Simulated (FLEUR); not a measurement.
# A series of single points on Sn

System: Sn (2 atoms in the cell).
Method: Kohn-Sham DFT of a periodic cell, AM05, all-electron, no spin polarisation (FLEUR MaX-R8.1 (later development tree)).

The 5 runs differ only in the geometry, by an even scaling of the cell at fixed fractional positions. The structure derives from an entry of the Crystallography Open Database.

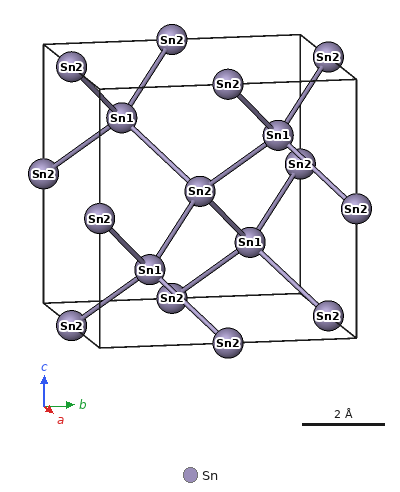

Figure 1. The structure of run 3 (ball-and-stick view of the cell 4 times as large as that of the calculation, set on its symmetry axes, seen slightly off an axis; atoms are numbered from 1 in the order of the input).

**Input of run 3**
```
<?xml version="1.0" encoding="UTF-8" standalone="no"?>
<fleurInput fleurInputVersion="0.39">
   <comment>
      Sn                                                                                                  
   </comment>
   <calculationSetup>
      <cutoffs Kmax="4.12" Gmax="12.8" GmaxXC="12.8" numbands="0"/>
      <scfLoop itmax="60" minDistance="0.00001" maxIterBroyd="15" imix="Anderson" alpha="0.05" precondParam="0.0" spinf="2.0" sdNocoIR="T"/>
      <coreElectrons ctail="T" frcor="F" kcrel="0" coretail_lmax="0"/>
      <xcFunctional name="LibXC" relativisticCorrections="F">
         <LibXCName exchange="gga_x_am05" correlation="gga_c_am05"/>
      </xcFunctional>
      <magnetism jspins="1"/>
      <soc l_soc="F" theta="0.0" phi="0.0" spav="F"/>
      <expertModes spex="0" secvar="F"/>
      <geometryOptimization l_f="F" forcealpha="1.0" forcemix="BFGS" epsdisp="0.00001" epsforce="0.00001"/>
      <ldaU l_linMix="F" mixParam="0.05" spinf="1.0"/>
   </calculationSetup>
   <cell>
      <bzIntegration valenceElectrons="44.0" mode="hist" fermiSmearingEnergy="0.00183747">
         <kPointListSelection listName="default-1"/>
         <!-- k-points included here -->
         <xi:include xmlns:xi="http://www.w3.org/2001/XInclude" href="kpts.xml"> </xi:include>
      </bzIntegration>
      <!-- symmetry operations included here -->
      <xi:include xmlns:xi="http://www.w3.org/2001/XInclude" href="sym.xml"> </xi:include>
      <bulkLattice scale="1.0000000000">
         <bravaisMatrix>
            <row-1>    0.0000000000000000     6.1101323589473129     6.1101323589473129</row-1>
            <row-2>    6.1101323589473129     0.0000000000000000     6.1101323589473129</row-2>
            <row-3>    6.1101323589473129     6.1101323589473129     0.0000000000000000</row-3>
         </bravaisMatrix>
      </bulkLattice>
   </cell>
   <atomSpecies>
      <species name="Tin (Sn)" element="Sn" atomicNumber="50">
         <mtSphere radius="2.38" gridPoints="811" logIncrement="0.016"/>
         <atomicCutoffs lmax="10" lnonsphr="8"/>
         <electronConfig flipSpins="F">
            <coreConfig>(1s1/2) (2s1/2) (2p1/2) (2p3/2) (3s1/2) (3p1/2) (3p3/2) (3d3/2) (3d5/2)</coreConfig>
            <valenceConfig>(4s1/2) (4p1/2) (4p3/2) (5s1/2) (4d3/2) (4d5/2) (5p1/2) (5p3/2)</valenceConfig>
            <stateOccupation state="(5p1/2)" spinUp="0.333333" spinDown="0.333333"/>
            <stateOccupation state="(5p3/2)" spinUp="0.666667" spinDown="0.666667"/>
         </electronConfig>
         <energyParameters s="5" p="5" d="4" f="4"/>
         <lo type="SCLO" l="0" n="4" eDeriv="0"/>
         <lo type="SCLO" l="1" n="4" eDeriv="0"/>
         <lo type="SCLO" l="1" n="4" eDeriv="1"/>
         <lo type="SCLO" l="2" n="4" eDeriv="2"/>
         <lo type="SCLO" l="3" n="4" eDeriv="2"/>
      </species>
   </atomSpecies>
   <atomGroups>
      <atomGroup species="Tin (Sn)">
         <relPos label="                   1">-3.000/8.000 -3.000/8.000 -3.000/8.000</relPos>
         <relPos label="                   2">3.000/8.000 3.000/8.000 3.000/8.000</relPos>
         <force calculate="T" relaxXYZ="TTT"/>
      </atomGroup>
   </atomGroups>
   <output dos="F" band="F" slice="F">
      <checks vchk="F" cdinf="F"/>
      <bandDOS minEnergy="-.5*Htr" maxEnergy="0.5*Htr" sigma="0.015" storeEVData="T"/>
      <vacuumDOS vacdos="F" integ="F" star="F" nstars="0" locx1="0.0" locy1="0.0" locx2="0.0" locy2="0.0" nstm="0" tworkf="0.0"/>
      <unfoldingBand unfoldBand="F" supercellX="1" supercellY="1" supercellZ="1"/>
      <plotting iplot="0" polar="F">
         <plot TwoD="T" vec1="  1.0  0.0  0.0" vec2="  0.0  1.0  0.0" vec3="  0.0  0.0  1.0" zero="  0.0  0.0  0.0" file="plot"/>
      </plotting>
      <chargeDensitySlicing numkpt="0" minEigenval="0.0" maxEigenval="0.0" nnne="0" pallst="F"/>
      <specialOutput eonly="F"/>
      <moessbauerParams electricFieldGradient="T" isomerShift="T" coreHyperfine="T" valenceHyperfine="T"/>
      <magneticCircularDichroism mcd="F" energyLo="-10.0" energyUp="0.0"/>
   </output>
  <!-- We include the file relax.xml here to enable relaxations (see documentation) -->
  <xi:include xmlns:xi="http://www.w3.org/2001/XInclude" href="relax.xml"> <xi:fallback/> </xi:include>
</fleurInput>
```

Command:
```bash
inpgen -f crystal.txt -profile fastHighL; fleur_MPI
```

Run 2 has the same physical settings and fractional positions; its lattice vectors (Å) are:
```
   0.000000    3.189644    3.189644
   3.189644    0.000000    3.189644
   3.189644    3.189644    0.000000
```

**Results, with one run withheld**

```csv
run,volume per atom (Å³),"free energy per atom, from the lowest run given (meV)"
1,31.775,51.45
2,32.451,?
3,33.803,7.60
4,35.155,0.00
5,35.831,1.52
```

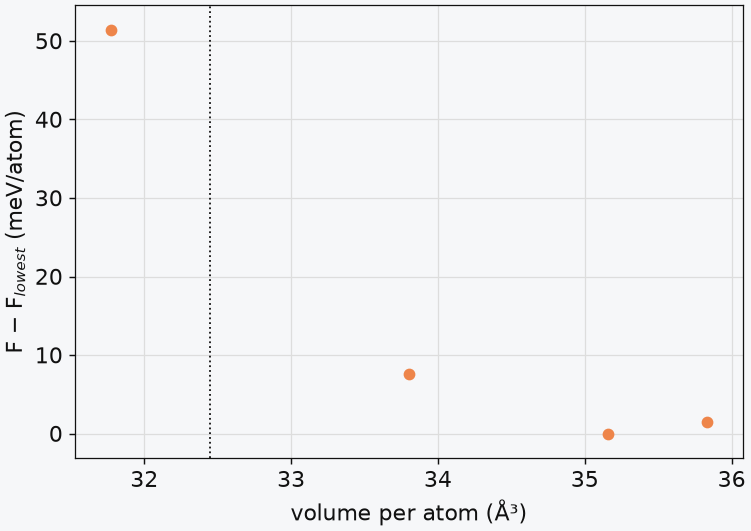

Figure 2. Free energy per atom of the runs given; the dotted line marks run 2.

What should run 2 give?

A quadratic polynomial in V^(−2/3) (the Birch–Murnaghan form), fitted to the 4 runs given, misses them by under 0.01 meV per atom. With x = V^(−2/3) − 0.09513 Å⁻², it reads F = 4.7702 + 4791.2 x + 1.2015e+06 x² (meV per atom). At run 2 it gives 31.92 meV per atom, and the run itself gives 31.61. The fit has its minimum at 35.182 Å³ per atom, where V d²F/dV² gives 42.2 GPa: the bulk modulus at this level, since symmetry fixes the shape and the positions.

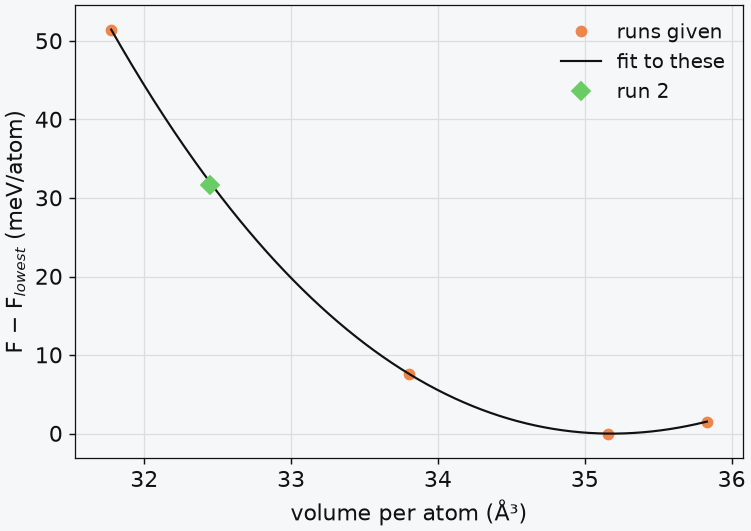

Figure 3. The fit and the withheld run.

**Output (run 2)**
```
Welcome to FLEUR        (www.flapw.de)
      MaX-Release 8.1          (www.max-centre.eu)
 func_ids         135         120         135         120
The functional 'Armiento & Mattsson 05' is an exchange functional, it belongs to the 'GGA' family and is defined in the reference(s):
[1] R. Armiento and A. E. Mattsson.,  Phys. Rev. B 72, 085108 (2005)
[2] A. E. Mattsson, R. Armiento, J. Paier, G. Kresse, J. M. Wills, and T. R. Mattsson.,  J. Chem. Phys. 128, 084714 (2008)
The functional 'Armiento & Mattsson 05' is a correlation functional, it belongs to the 'GGA' family and is defined in the reference(s):
[1] R. Armiento and A. E. Mattsson.,  Phys. Rev. B 72, 085108 (2005)
[2] A. E. Mattsson, R. Armiento, J. Paier, G. Kresse, J. M. Wills, and T. R. Mattsson.,  J. Chem. Phys. 128, 084714 (2008)
 Using same functional for VXC and EXC

 ========== k-point set info ==========
 Selected k-point list: default-1
 k-point list type: mesh
 7 x 7 x 7
 Number of k points: 20

 ------------Calculation Setup---------------------------
 Number of MPI-tasks      :            1
 Number of PE/node        :            1
 Number of OMP-threads    :            1
 Most efficient MPI parallelization for:
           1           2           4           5          10          20
 Additional eigenvalue parallelization possible
 Number of basis functions:          601
 Approximate size of matrices (H+S) per k-point:         0.005 GB
 --------------------------------------------------------

 Iteration:     1   Distance:       5.60640003 me/bohr^3

 Iteration:     2   Distance:       5.27330171 me/bohr^3

 Iteration:     3   Distance:       1.70850647 me/bohr^3

 Iteration:     4   Distance:       0.22178704 me/bohr^3

 Iteration:     5   Distance:       0.19617248 me/bohr^3

 Iteration:     6   Distance:       0.02690477 me/bohr^3

 Iteration:     7   Distance:       0.01923439 me/bohr^3

 Iteration:     8   Distance:       0.00422237 me/bohr^3

 Iteration:     9   Distance:       0.00369019 me/bohr^3

 Iteration:    10   Distance:       0.00051158 me/bohr^3

 Iteration:    11   Distance:       0.00037812 me/bohr^3

 Iteration:    12   Distance:       0.00002727 me/bohr^3

 Iteration:    13   Distance:       0.00000845 me/bohr^3

 ********************************************************************
 Run finished successfully
 Stop message:
   all done
 ********************************************************************
```

Cost: 5 timed runs behind this (AM05 equation of state; inputs of 2 atoms) took 26 to 37 s of wall time each (median 29 s), on one thread of Intel Xeon Platinum 8488C (Sapphire Rapids). The hosts were shared, so the times are rough.
